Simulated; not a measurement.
**BN: 6 runs along one coordinate**

System: BN (Cm, 2 atoms in the cell).
Method: DFT LDA+D3(BJ), scalar-relativistic, plane waves, PAW, no spin polarisation.

The 6 runs differ only in the geometry, by a strain of the cell at fixed fractional positions. Against run 3, the strain is εxx = 0.03 η, εxy = 0.02 η, εxz = η, εyy = 0.01 η, εyz = 0.58 η and εzz = 0.04 η. The structure derives from a Materials Project entry.

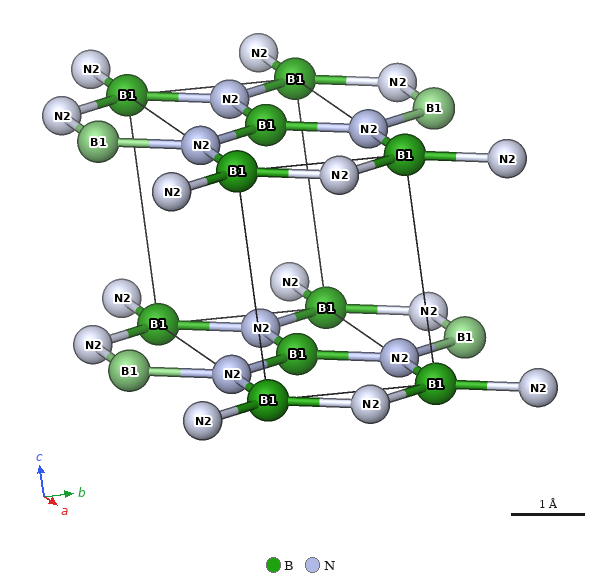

Figure 1. The structure of run 3 (ball-and-stick view of the cell 2 times as large as that of the calculation, set on its symmetry axes, seen slightly off an axis; neighbours outside the cell are drawn fainter; atoms are numbered from 1 in the order of the input).

### Input of run 3
```yaml
crystal:
  lattice:
    - [1.1465958242, 0.6619874077, 2.9290389654]
    - [-1.3358647248, 0.6619874077, 3.0078318438]
    - [-0.0946344503, -1.4878864916, 3.0078318438]
  atoms:
    - { symbol: B, position: [3.84556e-05, 3.84556e-05, 3.84556e-05] }
    - { symbol: "N", position: [0.3323945444, 0.3323945444, 0.3323945444] }
basis:
  ecutwfc: 520.0
kpoints:
  mp_grid: { grid: [12, 12, 12] }
hamiltonian:
  xc: lda
  dispersion: d3bj
scf:
  occupations: { method: gaussian, width: 0.05 }
output:
  forces: true
  stress: true
  eigenvalues: true
```

Command:
```bash
dft run input.yaml --threads 1 --pin off --max-ram 2048MiB --backend cpu --events-out ev --progress --plain --runs-dir out
```

Lattice vectors (Å) and fractional positions of run 3:
```
   1.146596    0.661987    2.929039
  -1.335865    0.661987    3.007832
  -0.094634   -1.487886    3.007832
B   0.000038  0.000038  0.000038
N   0.332395  0.332395  0.332395
```

Run 2 differs from it as follows:
```diff
-    - [1.1465958242, 0.6619874077, 2.9290389654]
-    - [-1.3358647248, 0.6619874077, 3.0078318438]
-    - [-0.0946344503, -1.4878864916, 3.0078318438]
+    - [1.0518322682, 0.6072756432, 2.8764387173]
+    - [-1.4306282808, 0.6072756432, 3.0341319678]
+    - [-0.1893980063, -1.5425982561, 3.0341319678]
```

### Results, with one run withheld

| run | strain parameter η (%) | free energy per atom, from the lowest run given (meV) | pressure (GPa) | gap on the mesh (eV) |
| --- | --- | --- | --- | --- |
| 1 | −6.3608 | 22.07 | −1.37 | 2.54 |
| 2 | −3.1826 | ? | ? | ? |
| 3 | 0.0000 | 0.57 | −0.17 | 3.42 |
| 4 | 6.3565 | 0.00 | −0.19 | 3.23 |
| 5 | 9.5391 | 3.34 | −0.79 | 2.81 |
| 6 | 12.7173 | 7.48 | −1.85 | 2.52 |

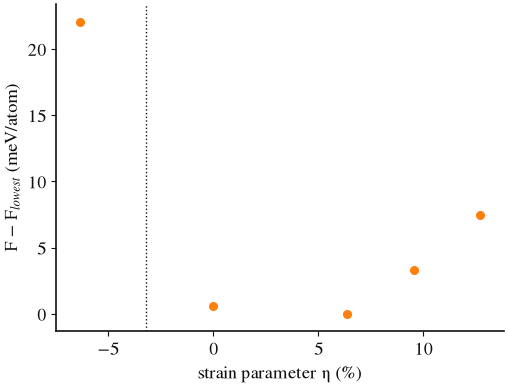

Figure 2. Free energy per atom of the runs given; the dotted line marks run 2.

Fit the runs given and predict run 2.

A cubic polynomial in the coordinate, fitted to the 5 runs given, misses them by at most 0.10 meV per atom. With x = η − 4.4504, it reads F = −1.3166 + 0.39005 x + 0.14826 x² − 0.0081258 x³ (meV per atom). At run 2 it gives 7.96 meV per atom, and the run itself gives 7.81. The fit has its minimum at η = 3.2529 %. The gap on the mesh lies between 2.52 eV (run 6) and 3.42 eV (run 3); run 2 has 3.01 eV. These are gaps of this functional on this mesh, which can miss the band edges; they aren't the measured gap.

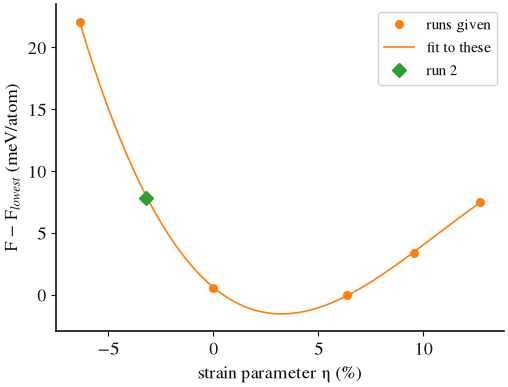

Figure 3. The fit and the withheld run.

### Output, shortened to warnings, some set-up lines, iterations and results (run 2)
```
Warning: the engine holds no damping parameters fitted to this dispersion correction and functional, so the run takes those fitted to pbe (hamiltonian.dispersion, under Limitations)
Basis set: ecut = 520 eV, 427 PW (Γ)
Symmetry: 2 space group operations
k-points: 476 of 1728 (time reversal used)
Initial density: superposition of atomic densities (neutral atoms: chi_scale 0, normalization atom), corrected by the library's trained network
[...]
SCF iter   1: F=—  HF=-526.652205 eV  |F-HF|=—  |Δ(HF+E_count)|=         —  Δρ=8.77e-3  dr2=9.63e-3  ethr=1.77e-3  ⟨swp⟩=4.3  Hψ=24966  notcnv=0
SCF iter   2: F=—  HF=-526.650216 eV  |F-HF|=—  |Δ(HF+E_count)|=   1.99e-3  Δρ=4.03e-3  dr2=1.03e-3  ethr=1.20e-4  ⟨swp⟩=2.3  Hψ=9563  notcnv=0
SCF iter   3: F=—  HF=-526.649931 eV  |F-HF|=—  |Δ(HF+E_count)|=   2.85e-4  Δρ=1.66e-3  dr2=1.65e-4  ethr=1.29e-5  ⟨swp⟩=2.6  Hψ=5967  notcnv=0
SCF iter   4: F=—  HF=-526.649899 eV  |F-HF|=—  |Δ(HF+E_count)|=   3.21e-5  Δρ=3.63e-4  dr2=8.21e-6  ethr=2.07e-6  ⟨swp⟩=1.0  Hψ=3812  notcnv=0
SCF iter   5: F=—  HF=-526.649898 eV  |F-HF|=—  |Δ(HF+E_count)|=   1.28e-6  Δρ=3.96e-5  dr2=1.18e-7  ethr=1.03e-7  ⟨swp⟩=1.3  Hψ=4321  notcnv=0
SCF iter   6: F=-526.649898 eV  HF=-526.649898 eV  |F-HF|=1.84e-9  |Δ(HF+E_count)|=   1.16e-8  Δρ=6.37e-6  dr2=2.81e-9  ethr=1.25e-9  ⟨swp⟩=4.9  Hψ=17541  notcnv=0
SCF 1 converged in 6 iterations: F = -526.649898 eV  dr2 = 2.81e-9
SCF converged after 6 iterations
Free energy (F): -526.649898 eV
Harris-Foulkes:  -526.649898 eV  (|F-HF|=1.84e-9)
Internal energy: -526.649898 eV  (E = F + TS)
E sigma→0 (E₀):  -526.649898 eV
Fermi energy:    7.816516 eV
--- Per-component energies (eV) ---
  E_band       = -9.686860
  E_kinetic    = 184.236788
  E_local      = -295.004558  (includes V_loc(G=0)·N_el)
  E_nonlocal   = 60.275597
  E_hartree    = 89.734361
  E_xc         = -91.476523
  E_vxc        = -114.089201  (∫ρ·V_xc dr)
  E_paw        = -191.936884  (= ΣΔE_a)
  E_vpaw       = -24.573602  (= ΣTr[D̂ρ^β])
  E_aug_tail   = 0.000007  (compensation charges beyond the density's cutoff)
  E_ewald      = -282.275850
  E_disp       = -0.328712  (pairwise vdW)
  E_core_change = 0.125878  (= ΣΔE_core)
  E_smearing   = -0.000000  (= −TS)
  E_closure    = -0.000000  (closes the sum)
  Σ components = -526.649898   (vs F -526.649898, Δ=0.00e0)
--- Forces (eV/Å), atoms counted from 1 ---
  atom   1  B     -0.00581720    -0.00335856    -0.02679289
  atom   2  N      0.00581918     0.00335970     0.02684643
  max |Σ_I F_I| component: 5.35e-5 eV/Å
--- Stress (GPa, compression-positive) ---
       -1.918069      -0.041150       2.489160
       -0.041150      -1.870554       1.437117
        2.489160       1.437117       1.850270
  P = ⅓ Tr σ = -0.6461 GPa (-6.461 kbar)
```

Notes on the run: the dispersion correction has no parameters fitted for this combination and takes those fitted for PBE.

Run times: 6 timed runs behind this (LDA+D3(BJ) single point; inputs of 2 atoms) took 8.2 to 14 s of wall time each (median 10 s), on one thread of AMD EPYC 7R43 (Zen 3). The hosts were shared, and the program was a development build.
